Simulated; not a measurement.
## CsPbBr3 (Pm-3m): following an unstable mode

Which phase does CsPbBr3 (Pm-3m) fall into along its unstable mode, and how much energy does it gain?

Main program and level: unnamed code; DFT PBEsol, scalar-relativistic, plane waves, PAW; PAW set soft_1.

In doubt: the program warns that the response may not be converged on this k-mesh (step 2), which bears on the force constants and all frequencies.

## 1. Starting point

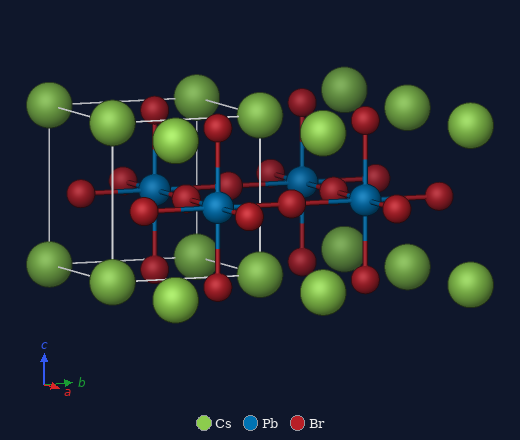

The starting structure, seen slightly off an axis (caesium green, lead blue, bromine red). 2×2×1 cells are drawn. Some periodic images of atoms are drawn too.

As a file:

```cif
data_structure
_symmetry_space_group_name_H-M 'Pm-3m'
_symmetry_Int_Tables_number 221
_cell_length_a 5.8712
_cell_length_b 5.8712
_cell_length_c 5.8712
_cell_angle_alpha 90.000
_cell_angle_beta 90.000
_cell_angle_gamma 90.000
_cell_volume 202.39
loop_
_atom_site_label
_atom_site_type_symbol
_atom_site_symmetry_multiplicity
_atom_site_Wyckoff_symbol
_atom_site_fract_x
_atom_site_fract_y
_atom_site_fract_z
_atom_site_occupancy
Cs1 Cs 1 a 0.00000 0.00000 0.00000 1
Pb1 Pb 1 b 0.50000 0.50000 0.50000 1
Br1 Br 3 c 0.00000 0.50000 0.50000 1
```

## 2. Linear response at the zone centre

The cell comes from relaxations at this level that are not shown. The zone centre is the only wavevector solved here; it holds the modes that light can see, as far as symmetry allows. The response to a homogeneous field gives the Born charges and the dielectric tensor, and its change with displacement the Raman tensors.

input.yaml

```yaml
crystal:
  lattice:
    - [5.8712043682, 0.0, 0.0]
    - [0.0, 5.8712043682, 0.0]
    - [0.0, 0.0, 5.8712043682]
  atoms:
    - { symbol: Cs, position: [0.0, 0.0, 0.0] }
    - { symbol: Pb, position: [0.5, 0.5, 0.5] }
    - { symbol: Br, position: [0.0, 0.5, 0.5] }
    - { symbol: Br, position: [0.5, 0.0, 0.5] }
    - { symbol: Br, position: [0.5, 0.5, 0.0] }
kpoints:
  mp_grid: { grid: [10, 10, 10] }
hamiltonian:
  xc: pbesol
  pseudopotentials: { kind: paw, paw: { folder: soft_1 }, xc_functional: pbe }
scf:
  occupations: { method: fixed }
output:
  eigenvalues: true
phonons:
  method: dfpt
  dielectric: true
  rigid_motions: translations
  raman: true
```

Command:

```bash
$ dft run input.yaml --threads 4 --pin off --max-ram 10240MiB --backend cpu --events-out ev --progress --plain --runs-dir out
```

Numbers of over 12 decimals in the logs are rounded to 6 here.

What it wrote:

```text
Engine: dft, aarch64-unknown-linux-gnu
Pseudopotentials: kind: paw
Pseudopotential: Cs, paw, valence charge 9, recommended cutoff 420 eV (normal), soft_1/Cs.paw
Pseudopotential: Pb, paw, valence charge 14, recommended cutoff 420 eV (normal), soft_1/Pb.paw
Pseudopotential: Br, paw, valence charge 7, recommended cutoff 420 eV (normal), soft_1/Br.paw
Functional definition: PBEsol
  exchange = pbesol_x
  correlation = pbesol_c
Crystal: 5 atoms, lattice volume = 202.387 Å³
Basis set: ecut = 420 eV, 3911 PW (Γ), exchange–correlation on 80×80×80 points (8 copies of the dense FFT grid, shifted against one another)
Bands: 27, of which v1, the nominal top of the filled ones, is band 22 counted from 1 (21 counted from 0)
Symmetry: 48 space group operations
k-points: 312 of 1000 (irreducible under 2 space group operations, time reversal used)
Non-local potential: Cs, projectors of the file, l = 0: 3, l = 1: 2, l = 2: 2, l = 3: 2
Non-local potential: Pb, projectors of the file, l = 0: 2, l = 1: 2, l = 2: 2, l = 3: 1
Non-local potential: Br, projectors of the file, l = 0: 2, l = 1: 2, l = 2: 2
PAW form: soft (Blöchl's): semilocal exchange-correlation on the pseudo side does not see the compensation charge
PAW frozen core: Cs, regenerated for the run's functional, and the local potential with it (the file was generated under x = pbe(κ = 0.804, μ = 0.219515), c = pbe(β = 0.066725))
PAW frozen core: Pb, regenerated for the run's functional, and the local potential with it (the file was generated under x = pbe(κ = 0.804, μ = 0.219515), c = pbe(β = 0.066725))
PAW frozen core: Br, regenerated for the run's functional, and the local potential with it (the file was generated under x = pbe(κ = 0.804, μ = 0.219515), c = pbe(β = 0.066725))
PAW one-centre angular grid: Cs, 194 points (default); XC on 64 Gauss nodes
PAW one-centre angular grid: Pb, 590 points (default); XC on 64 Gauss nodes
PAW one-centre angular grid: Br, 110 points (default); XC on 64 Gauss nodes
Initial density: superposition of atomic densities (chi_scale 0.1, normalization cell, long waves kept (reshape's long-wave potential 0.00 eV rms))
Initial wavefunctions: pseudopotential atomic-orbital guess
Functional: x = pbesol(κ = 0.804, μ = 0.123457), c = pbesol(β = 0.046)
SCF iter   1: F=—  HF=-25559.908243 eV  |F-HF|=—  |Δ(HF+E_count)|=         —  Δρ=1.95e-2  dr2=2.01e0  ethr=3.10e-3  ⟨swp⟩=4.9  Hψ=35445  notcnv=0  defer=512
preconditioner: auto → Resta (q_TF=auto, 2.116 Å⁻¹)  ε∞=2.9  [insulator: Δε(μ)=1.313 eV  Ē_g=12.212 eV  n_scr=26 (ndim 8)  ℏωp=16.9 eV  f_vac=0.010  ε∞_Penn≈2.9]
SCF iter   2: F=—  HF=-25559.205523 eV  |F-HF|=—  |Δ(HF+E_count)|=   7.03e-1  Δρ=9.89e-3  dr2=6.78e-1  ethr=3.10e-3  ⟨swp⟩=2.7  Hψ=12465  notcnv=0  defer=625
SCF iter   3: F=—  HF=-25558.873433 eV  |F-HF|=—  |Δ(HF+E_count)|=   3.32e-1  Δρ=2.56e-3  dr2=2.05e-2  ethr=1.54e-3  ⟨swp⟩=3.8  Hψ=20793  notcnv=0  defer=806
SCF iter   4: F=—  HF=-25558.870391 eV  |F-HF|=—  |Δ(HF+E_count)|=   3.04e-3  Δρ=8.13e-4  dr2=2.07e-3  ethr=4.65e-5  ⟨swp⟩=2.6  Hψ=15023  notcnv=0  defer=923
SCF iter   5: F=—  HF=-25558.870769 eV  |F-HF|=—  |Δ(HF+E_count)|=   3.79e-4  Δρ=1.72e-4  dr2=5.98e-5  ethr=4.71e-6  ⟨swp⟩=2.6  Hψ=14050  notcnv=0  defer=930
SCF iter   6: F=—  HF=-25558.870865 eV  |F-HF|=—  |Δ(HF+E_count)|=   9.55e-5  Δρ=3.46e-5  dr2=2.74e-6  ethr=1.36e-7  ⟨swp⟩=2.1  Hψ=14351  notcnv=0  defer=923
SCF iter   7: F=—  HF=-25558.870870 eV  |F-HF|=—  |Δ(HF+E_count)|=   5.48e-6  Δρ=7.75e-6  dr2=1.81e-7  ethr=6.23e-9  ⟨swp⟩=2.0  Hψ=15200  notcnv=0  defer=800
SCF iter   8: F=—  HF=-25558.870871 eV  |F-HF|=—  |Δ(HF+E_count)|=   2.19e-7  Δρ=2.15e-6  dr2=1.38e-8  ethr=4.10e-10  ⟨swp⟩=2.0  Hψ=14664  notcnv=0  defer=800
SCF iter   9: F=—  HF=-25558.870871 eV  |F-HF|=—  |Δ(HF+E_count)|=   3.10e-8  Δρ=3.78e-7  dr2=5.75e-10  ethr=3.13e-11  ⟨swp⟩=2.0  Hψ=14664  notcnv=0  defer=800
SCF iter  10: F=-25558.870871 eV  HF=-25558.870871 eV  |F-HF|=6.91e-11  |Δ(HF+E_count)|=   2.65e-9  Δρ=8.85e-8  dr2=2.03e-11  ethr=1.00e-12  ⟨swp⟩=15.8  Hψ=65182  notcnv=0
SCF 1 converged in 10 iterations: F = -25558.870871 eV  dr2 = 2.03e-11
  greatest PAW one-centre occupation: 0.982 electrons in one spin orbital (limit 2), on the Pb atom at site 1 (counted from 0), in its partial waves of l = 2
DFPT response loops at Γ: preconditioner auto → Resta (q_TF=auto, 2.116 Å⁻¹)  ε∞=6.5 (no band partly filled); β = 1.00, the filter's whole step (`scf.mixing.beta` (0.50) is not read by the response loops at its default; to damp them type it under 1.00, their step now; it binds the ground state too); Broyden in place of MSR1
── the response to a field inside a basis, on 12×12×12 k-points: an SCF that follows is theirs, and a resumed run solves both again ──
Bands: 23, of which v1, the nominal top of the filled ones, is band 22 counted from 1 (21 counted from 0)
k-points: 56
Initial density: handed on by an earlier stage of this run
Initial wavefunctions: pseudopotential atomic-orbital guess (no wavefunctions were taken with the density)
Eigensolver: Dense (56 Hₖ)
SCF iter   1: F=—  HF=-25558.859299 eV  |F-HF|=—  |Δ(HF+E_count)|=         —  Δρ=4.99e-5  dr2=1.37e-6  ethr=1.00e-1
preconditioner: auto → Resta (q_TF=auto, 2.116 Å⁻¹)  ε∞=3.2  [insulator: Δε(μ)=1.547 eV  Ē_g=11.350 eV  n_scr=26 (ndim 8)  ℏωp=16.9 eV  f_vac=0.043  ε∞_Penn≈3.2]
SCF iter   2: F=—  HF=-25558.859301 eV  |F-HF|=—  |Δ(HF+E_count)|=   2.69e-6  Δρ=2.70e-5  dr2=4.35e-7  ethr=3.11e-9
SCF iter   3: F=—  HF=-25558.859302 eV  |F-HF|=—  |Δ(HF+E_count)|=   1.19e-6  Δρ=1.70e-6  dr2=7.38e-9  ethr=9.90e-10
SCF iter   4: F=—  HF=-25558.859302 eV  |F-HF|=—  |Δ(HF+E_count)|=   9.28e-9  Δρ=4.78e-7  dr2=6.23e-10  ethr=1.68e-11
SCF iter   5: F=-25558.859302 eV  HF=-25558.859302 eV  |F-HF|=1.09e-11  |Δ(HF+E_count)|=  8.62e-10  Δρ=6.52e-8  dr2=2.45e-11  ethr=1.42e-12
SCF 1 converged in 5 iterations: F = -25558.859302 eV  dr2 = 2.45e-11
DFPT response loops at Γ: preconditioner auto → Resta (q_TF=auto, 2.116 Å⁻¹)  ε∞=6.2 (no band partly filled); β = 1.00, the filter's whole step (`scf.mixing.beta` (0.50) is not read by the response loops at its default; to damp them type it under 1.00, their step now; it binds the ground state too); Broyden in place of MSR1
DFPT response loops at Γ: mixed as the last ones told, above
WARN: field response: ε∞ stands inside a basis, on 12×12×12 points; the force constants stand on the 10×10×10 k-mesh, whose period is 13.53 times the interband length at k = (-0.5000, -0.5000, -0.5000), direct gap 1.439 eV, under 14: take them and everything formed from them as unconverged, and compare with a denser kpoints.mp_grid
SCF converged after 10 iterations
Free energy (F): -25558.870871 eV
Harris-Foulkes:  -25558.870871 eV  (|F-HF|=6.91e-11)
Internal energy: -25558.870871 eV  (E = F + TS)
E sigma→0 (E₀):  -25558.870871 eV
Fermi energy:    3.753033 eV
--- Per-component energies (eV) ---
  E_band       = -242.688835
  E_kinetic    = 830.644218
  E_local      = -2558.395975  (includes V_loc(G=0)·N_el)
  E_nonlocal   = 486.896702
  E_hartree    = 945.802685
  E_xc         = -967.930989
  E_vxc        = -603.550857  (∫ρ·V_xc dr)
  E_paw        = -22024.091184  (= ΣΔE_a)
  E_vpaw       = -289.888248  (= ΣTr[D̂ρ^β])
  E_aug_tail   = -0.000014  (compensation charges beyond the density's cutoff)
  E_ewald      = -2272.279461
  E_core_change = 0.483147  (= ΣΔE_core)
  E_smearing   = -0.000000  (= −TS)
  E_closure    = 0.000000  (closes the sum)
  Σ components = -25558.870871   (vs F -25558.870871, Δ=0.00e0)
--- Band table (eV; the first three rows and the last of 312) ---
  k-point 0: bands = [... 18 lower, 1.5854, 1.7051, 1.7051, 1.7051, 6.6357, 7.7784, 7.7784, 8.5206, ... 1 higher]
  k-point 1: bands = [... 18 lower, 1.5734, 1.6924, 1.6924, 1.6954, 6.7383, 7.8399, 7.8582, 8.5545, ... 1 higher]
  k-point 2: bands = [... 18 lower, 1.5394, 1.6618, 1.6618, 1.6957, 7.0237, 8.0093, 8.0806, 8.5247, ... 1 higher]
  k-point 311: bands = [... 18 lower, 2.0811, 2.0811, 2.0811, 3.7530, 5.1924, 5.1924, 5.1924, 8.1483, ... 1 higher]
--- Phonons (Γ-DFPT): 4 representative perturbations + reference, on 312 of 1000 k-points (Σ response iterations 12) ---
  k mesh reduced under 2 symmetry operations, with k and −k counted as one. Each operation leaves every solved perturbation unchanged. A smaller set is not considered because the run solves the response to a homogeneous field
  ASR residual: 7.031e-5 → 0.000e0 eV/Å²; symmetrization residual: 6.829e-5 eV/Å²
  ASR residual per site (eV/Å²): 7.03e-5 6.17e-5 1.98e-5 1.98e-5 1.98e-5
  Γ frequencies (cm⁻¹): -17.28 -17.28 -17.28 0.00 0.00 0.00 13.43 13.43 13.43 37.46 37.46 37.46 100.07 100.07 100.07
  ε∞ (high-frequency dielectric tensor):
        4.900930     0.000000    -0.000000
        0.000000     4.900930     0.000000
       -0.000000     0.000000     4.900930
  softest optical mode at Γ: -17.28 cm⁻¹; the repairs (sum rule, projections) moved no ω² at Γ by more than (1.91 cm⁻¹)²
  Born effective charges Z* (e; rows j = field, columns β = displacement):
    site 0:
         1.34186   -0.00000    0.00000
        -0.00000    1.34186    0.00000
         0.00000    0.00000    1.34186
    site 1:
         4.31540    0.00000   -0.00000
        -0.00000    4.31540    0.00000
        -0.00000    0.00000    4.31540
    site 2:
        -4.20124   -0.00000   -0.00000
        -0.00000   -0.72801   -0.00000
         0.00000    0.00000   -0.72801
    site 3:
        -0.72801   -0.00000    0.00000
        -0.00000   -4.20124    0.00000
         0.00000    0.00000   -0.72801
    site 4:
        -0.72801   -0.00000    0.00000
         0.00000   -0.72801    0.00000
         0.00000    0.00000   -4.20124
  Z* charge neutrality: 1.753e-3 e pre-enforcement
  solved inside a basis spanned on kpoints, on 12×12×12 k-points transformed towards the longest dipole: ε∞ is read to err by 2.1e-2, Z* by 4.3e-2 e (field_mesh: kpoints solves on kpoints); Z* is corrected for what the basis lacks
  Raman tensors (in the event stream and the table raman_tensors.tsv): an entry may err by 2.3e-2 Å², one of the second-order susceptibility by 1.7e-18 pm/V (basis, points and sum rule); their sum over the sites missed zero by 2.834e-19 Å² ahead of its enforcement
  optical modes at Γ without the LO–TO term, one row a degenerate level:
      ω (cm⁻¹)  modes    IR ((D/Å)²/amu)  static Raman (Å⁴/amu)  depolarisation
        -17.28      3             2.0645                 0.0000               —
         13.43      3             0.0000                 0.0000               —
         37.46      3             0.6981                 0.0000               —
        100.07      3            20.6026                 0.0000               —
  optical modes at Γ + LO–TO along q̂ = [1.0000, 0.0000, 0.0000]:
      ω (cm⁻¹)  modes    IR ((D/Å)²/amu)  static Raman (Å⁴/amu)  depolarisation
        -17.28      2             1.3763                 0.0000               —
         13.43      3             0.0000                 0.0000               —
         14.41      1             0.0740                 0.0000               —
         37.46      2             0.4654                 0.0000               —
         40.65      1             0.0537                 0.0000               —
        100.07      2            13.7351                 0.0000               —
        161.27      1             7.6606                 0.0000               —
  optical modes at Γ + LO–TO along q̂ = [0.0000, 1.0000, 0.0000]:
      ω (cm⁻¹)  modes    IR ((D/Å)²/amu)  static Raman (Å⁴/amu)  depolarisation
        -17.28      2             1.3763                 0.0000               —
         13.43      3             0.0000                 0.0000               —
         14.41      1             0.0740                 0.0000               —
         37.46      2             0.4654                 0.0000               —
         40.65      1             0.0537                 0.0000               —
        100.07      2            13.7351                 0.0000               —
        161.27      1             7.6606                 0.0000               —
  optical modes at Γ + LO–TO along q̂ = [0.0000, 0.0000, 1.0000]:
      ω (cm⁻¹)  modes    IR ((D/Å)²/amu)  static Raman (Å⁴/amu)  depolarisation
        -17.28      2             1.3763                 0.0000               —
         13.43      3             0.0000                 0.0000               —
         14.41      1             0.0740                 0.0000               —
         37.46      2             0.4654                 0.0000               —
         40.65      1             0.0537                 0.0000               —
        100.07      2            13.7351                 0.0000               —
        161.27      1             7.6606                 0.0000               —
```

Wall time 11 min (4 threads of Arm Neoverse V1, shared host); peak memory 6.6 GiB.

This step gave:

| Property | Result |
| --- | --- |
| gap on the k-mesh | 1.439 eV |
| volume per atom | 40.48 Å³ |
| sum-rule residual before enforcement | 7.03e-5 eV/Å² |
| miss of the charge sum rule | 0.001753 e |
| estimated error of the dielectric tensor | 0.02121 |
| estimated error of the Born charges | 0.04252 e |
| point group | m-3m |
| highest optical mode at the zone centre (no LO-TO term) | 100.1 cm⁻¹ |
| lowest optical zone-centre mode | -17.28 cm⁻¹ |
| mean high-frequency dielectric constant | 4.901 |
| largest Born charge (third of the trace) | 4.315 e |
| top of the zone-centre spectrum with the field | 161.3 cm⁻¹ |

Without the LO-TO term. Patterns of degenerate modes are one choice out of their space. Modes at Γ, with each element's share of the kinetic energy (negative means imaginary):

```tsv
mode	frequency (cm⁻¹)	symmetry	Cs %	Pb %	Br %
1	-17.3	T1u	66	1	33
2	-17.3	T1u	66	1	33
3	-17.3	T1u	66	1	33
4	0.0	acoustic	23	36	41
5	0.0	acoustic	23	36	41
6	0.0	acoustic	23	36	41
7	13.4	T2u	0	0	100
8	13.4	T2u	0	0	100
9	13.4	T2u	0	0	100
10	37.5	T1u	11	42	47
11	37.5	T1u	11	42	47
12	37.5	T1u	11	42	47
13	100.1	T1u	0	21	79
14	100.1	T1u	0	21	79
15	100.1	T1u	0	21	79
```

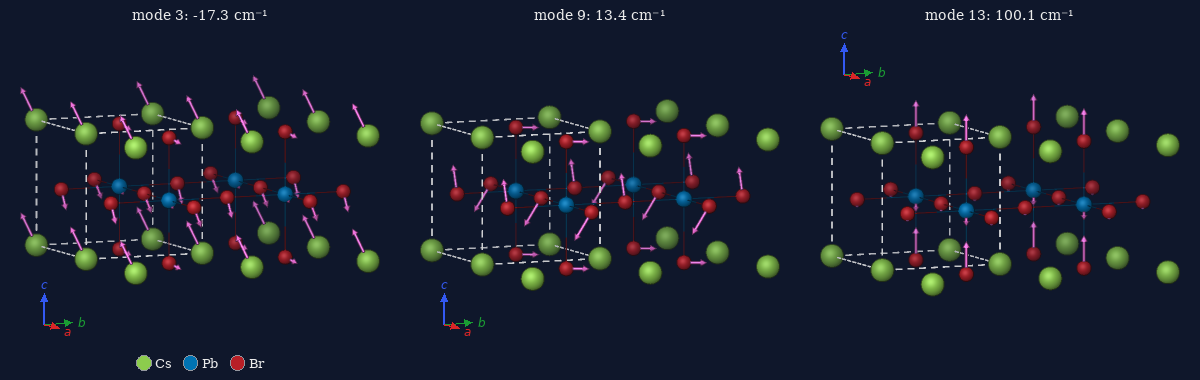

Displacement patterns of modes 3, 9 and 13 at Γ; arrows are exaggerated. 2×2×1 cells are drawn. Some periodic images of atoms are drawn too.

Before it was imposed, the acoustic sum rule was missed by 7.0e-5 eV/Å² and the charge sum rule by 0.0018 e. Small misses are needed for a sound result but don't prove that mesh and cutoff are converged. The lowest optical mode is imaginary, 17.3i cm⁻¹, so the energy falls along it.

The log warns of the k mesh: “the force constants stand on the 10×10×10 k-mesh, whose period is 13.53 times the interband length at k = (-0.5000, -0.5000, -0.5000), direct gap 1.439 eV, under 14: take them and everything formed from them as unconverged”.

## 3. The mode frozen in, largest atomic shift 0 Å

The mode followed lies at Γ with frequency 17.3i cm⁻¹ and is 3-fold degenerate, the softest among the wavevectors solved. At small amplitude the distorted cell has space group no. 99 by a symmetry search on the positions. The undistorted cell that holds it gives the zero of energy on the same k mesh.

input.yaml: that of step 2 with these lines changed.

```diff
@@ -17,9 +17,6 @@
 scf:
-  occupations: { method: fixed }
+  occupations: { method: gaussian, width: 0.02 }
 output:
+  forces: true
+  stress: true
   eigenvalues: true
-phonons:
-  method: dfpt
-  dielectric: true
-  rigid_motions: translations
-  raman: true
```

What it wrote:

```text
[...]
Crystal: 5 atoms, lattice volume = 202.387 Å³
Basis set: ecut = 420 eV, 3911 PW (Γ), exchange–correlation on 80×80×80 points (8 copies of the dense FFT grid, shifted against one another)
Bands: 27, of which v1, the nominal top of the filled ones, is band 22 counted from 1 (21 counted from 0)
Symmetry: 48 space group operations
[...]
k-points: 56 of 1000
[...]
k-point 0: bands = [... 18 lower, 1.5854, 1.7051, 1.7051, 1.7051, 6.6356, 7.7782, 7.7782, 8.5206, ... 1 higher]
  k-point 1: bands = [... 18 lower, 1.5733, 1.6924, 1.6924, 1.6954, 6.7382, 7.8397, 7.8580, 8.5544, ... 1 higher]
  k-point 2: bands = [... 18 lower, 1.5393, 1.6617, 1.6617, 1.6957, 7.0236, 8.0091, 8.0803, 8.5247, ... 1 higher]
  k-point 55: bands = [... 18 lower, 2.0811, 2.0811, 2.0811, 3.7530, 5.1923, 5.1923, 5.1923, 8.1482, ... 1 higher]
[key lines of the parts left out:]
SCF converged after 8 iterations
Free energy (F): -25558.870871 eV
Fermi energy:    4.472523 eV
P = ⅓ Tr σ = -0.0080 GPa (-0.080 kbar)
```

Run time: 5.7 s. Hardware: 4 threads; peak memory 0.62 GiB; 22 s of CPU time.

This step gave:

* pressure: -0.007990 GPa
* energy from the undistorted cell: 0 meV/atom

At this level the gap is 1.44 eV on the k-mesh of the self-consistent run, which can miss the band edges.

## 4. The mode frozen in, largest atomic shift 0.22 Å

The atoms are moved along the unstable eigenvector, the largest shift by 0.22 Å, with the cell fixed.

input.yaml, the sections that differ from step 3:

```yaml
crystal:
  lattice:
    - [5.8712043682, 0.0, 0.0]
    - [0.0, 5.8712043682, 0.0]
    - [0.0, 0.0, 5.8712043682]
  atoms:
    - { symbol: Cs, position: [0.0, -0.0374710172, 0.0] }
    - { symbol: Pb, position: [0.5, 0.5036857476, 0.5] }
    - { symbol: Br, position: [0.0, 0.5236753973, 0.5] }
    - { symbol: Br, position: [0.5, 0.0054177223, 0.5] }
    - { symbol: Br, position: [0.5, 0.5236753973, 0.0] }
# kpoints, hamiltonian, scf, output: as in step 3
```

What it wrote:

```text
[...]
Crystal: 5 atoms, lattice volume = 202.387 Å³
Basis set: ecut = 420 eV, 3911 PW (Γ), exchange–correlation on 80×80×80 points (8 copies of the dense FFT grid, shifted against one another)
Bands: 27, of which v1, the nominal top of the filled ones, is band 22 counted from 1 (21 counted from 0)
Symmetry: 8 space group operations
[...]
k-point 0: bands = [... 18 lower, 1.5645, 1.6900, 1.7032, 1.7032, 6.6580, 7.8322, 7.8496, 8.4957, ... 1 higher]
  k-point 1: bands = [... 18 lower, 1.5607, 1.6661, 1.6925, 1.7090, 6.7594, 7.8764, 7.9196, 8.5543, ... 1 higher]
  k-point 2: bands = [... 18 lower, 1.5454, 1.6388, 1.6665, 1.7148, 7.0404, 7.9805, 8.1323, 8.4350, ... 1 higher]
  k-point 125: bands = [... 18 lower, 2.0395, 2.0730, 2.0730, 3.6814, 5.1854, 5.1854, 5.2401, 8.1599, ... 1 higher]
[key lines of the parts left out:]
SCF converged after 8 iterations
Free energy (F): -25558.874299 eV
Fermi energy:    4.433288 eV
P = ⅓ Tr σ = 0.0672 GPa (0.672 kbar)
```

Wall time 20 s (4 threads); peak memory 0.81 GiB.

This step gave:

| Item | Value |
| --- | --- |
| pressure | 0.06719 GPa |
| gap on the k-mesh | 1.504 eV |
| energy from the undistorted cell | -0.686 meV/atom |

The energy, extrapolated to zero smearing, is -0.69 meV/atom against the undistorted cell.

The run ends at a pressure of 0.07 GPa, with forces up to 0.011 eV/Å.

(Part 1 of 3 ends here.)

[Logs are printed without paths, hosts, clocks, repeated set-up lines and the standing remarks that a program may print on its own settings, such as how far it seeks lower states.]

[Hosts, paths, dates, database ids (printed as entryN), source tags and the programs' standing remarks are cut or masked in the printed files.]
